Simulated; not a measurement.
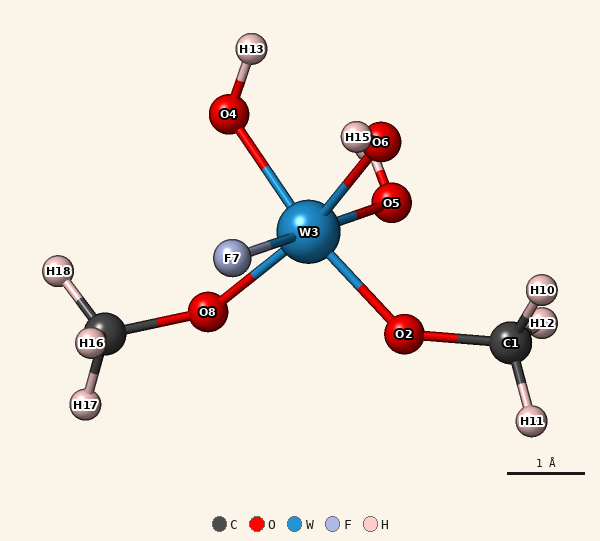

*The structure as given in the input (ball-and-stick view, seen at a tilt; atoms are numbered from 1 in the order of the input). Sticks mark near contacts.*

Bond lengths as drawn: C–H 1.09 to 1.10 Å, C–O 1.39 to 1.40 Å, F–W 1.93 Å, H–O 0.96 Å and O–W 1.85 to 1.92 Å.

# Run report: C₂H₉FO₅W, single-point calculation

The run: single-point calculation of C₂H₉FO₅W, SMILES C[O][W]([OH])([OH])([OH])([F])[O]C. Method and program: RKS wB97M-V/def2-mTZVP.

Some settings of this run were made unusual or wrong on purpose. The geometry comes from this level: PBE0-D4/def2-TZVP.

### The input
```yaml
crystal:
  periodic: [false, false, false]
  atoms:
    - {symbol: C, position_ang: [2.602227, 0.502061, -1.058926]}
    - {symbol: O, position_ang: [1.569697, -0.057858, -0.307639]}
    - {symbol: W, position_ang: [-0.228962, 0.273331, 0.001264]}
    - {symbol: O, position_ang: [-2.093481, 0.743878, -0.033422]}
    - {symbol: O, position_ang: [-0.298328, 0.360065, -1.908243]}
    - {symbol: O, position_ang: [0.123542, 2.139806, 0.243404]}
    - {symbol: F, position_ang: [-0.088648, 0.293339, 1.922685]}
    - {symbol: O, position_ang: [-0.756051, -1.476513, 0.280221]}
    - {symbol: C, position_ang: [-1.413360, -2.209308, 1.271052]}
    - {symbol: H, position_ang: [2.726917, 1.555314, -0.785805]}
    - {symbol: H, position_ang: [3.527876, -0.043360, -0.864245]}
    - {symbol: H, position_ang: [2.351186, 0.437181, -2.121938]}
    - {symbol: H, position_ang: [-2.311785, 1.677918, -0.064780]}
    - {symbol: H, position_ang: [-1.156397, 0.542110, -2.298376]}
    - {symbol: H, position_ang: [0.202928, 2.457803, 1.145951]}
    - {symbol: H, position_ang: [-1.061497, -1.892103, 2.256585]}
    - {symbol: H, position_ang: [-1.205395, -3.271113, 1.124219]}
    - {symbol: H, position_ang: [-2.490490, -2.032551, 1.197994]}
basis:
  gaussian: {orbitals: def2-mTZVP, final_grid: {core_spheres: 1, valence_spheres: 1, degree: 1}}
hamiltonian: {xc: {name: wB97M-V}}
```

Launched with:
```bash
dft run in.yaml --threads 4 --pin off --events-out ev --progress --plain --max-ram 46080MiB --backend cpu
```

### Log
```
Functional definition: wB97M-V
  name "wB97M-V"
  cite "Mardirossian & Head-Gordon, J. Chem. Phys. 144, 214110 (2016) doi:10.1063/1.4952647"
  cite "Becke, J. Chem. Phys. 107, 8554 (1997) doi:10.1063/1.475007"
  cite "Vydrov & Van Voorhis, J. Chem. Phys. 133, 244103 (2010) doi:10.1063/1.3521275"
  # Of w^i u^j: cxij and so on, Table III.
  parameter omega = 0.3/bohr
  parameter cx = 0.15
  parameter cx01 = 1.007
  parameter cx10 = 0.259
  parameter css00 = 0.443
  parameter css04 = -1.437
  parameter css10 = -4.535
  parameter css20 = -3.390
  parameter css43 = 4.278
  parameter cos00 = 1.000
  parameter cos10 = 1.358
  parameter cos20 = 2.924
  parameter cos21 = -8.812
  parameter cos60 = -1.390
  parameter cos61 = 9.142
  parameter b = 6.0
  parameter c = 0.01
  gx(w, u) = 1 - cx + cx01*u + cx10*w
  gss(w, u) = css00 + css04*u^4 + css10*w + css20*w^2 + css43*w^4*u^3
  gos(w, u) = cos00 + cos10*w + (cos20 + cos21*u)*w^2 + (cos60 + cos61*u)*w^6
  exchange = spin_sum(e_x_unif_sr(omega)*gx(b97_w, b97_u_x)) + cx*exact_x_sr(omega) + exact_x_lr(omega)
  correlation = spin_sum(e_c_pw_mod_same_spin*gss(b97_w, b97_u_same))
      + integral(e_c_pw_mod_opposite_spin*gos(b97_w_opposite, b97_u_opposite)) + vv10(b, c)
2029 factors; their error is unknown
639 factors; integrals over basis functions are off by at most 9.4e-6 eV
mean field evaluation 1: about -16980.9641 eV, gradient 1.1e2 eV
mean field evaluation 2: about -16944.2477 eV, gradient 1.9e2 eV
mean field evaluation 4: about -17001.3663 eV, gradient 7.2e0 eV
mean field evaluation 8: about -16935.4214 eV, gradient 2.3e2 eV
mean field evaluation 16: about -17002.0587 eV, gradient 3.3e0 eV
mean field evaluation 32: about -17003.6011 eV, gradient 1.7e-5 eV
mean field -17003.60107435 eV, -624.8708140277 hartree, gradient 1.7e-5 eV, S^2 0.000000; 2 other end points of the search recorded, 0 dependent functions left out
reference -17003.60139770 eV, -624.8708259104 hartree; 42, 42 occupied and 198, 198 virtual orbitals, 2029 factors
Total energy: -17003.60139770 eV, -624.8708259104 hartree
```

### What the run reported

```json
{"quantity": "outcome", "value": "converged"}
{"quantity": "total energy", "value": "−17003.6014 eV"}
{"quantity": "SCF solution under orbital rotations", "value": "stable"}
{"quantity": "hardware", "value": "4 CPU threads, shared host"}
{"quantity": "wall time", "value": "87 s (CPU time 5.1 min)"}
{"quantity": "peak memory", "value": "1.6 GiB"}
```

### What went wrong

A setting was made wrong on purpose: grid. The run converged all the same; its numbers are those of the faulty input and shouldn't be used.

Hardware used: 4 threads of AMD EPYC 7R13. The machine was shared with other jobs. The program was a development build.
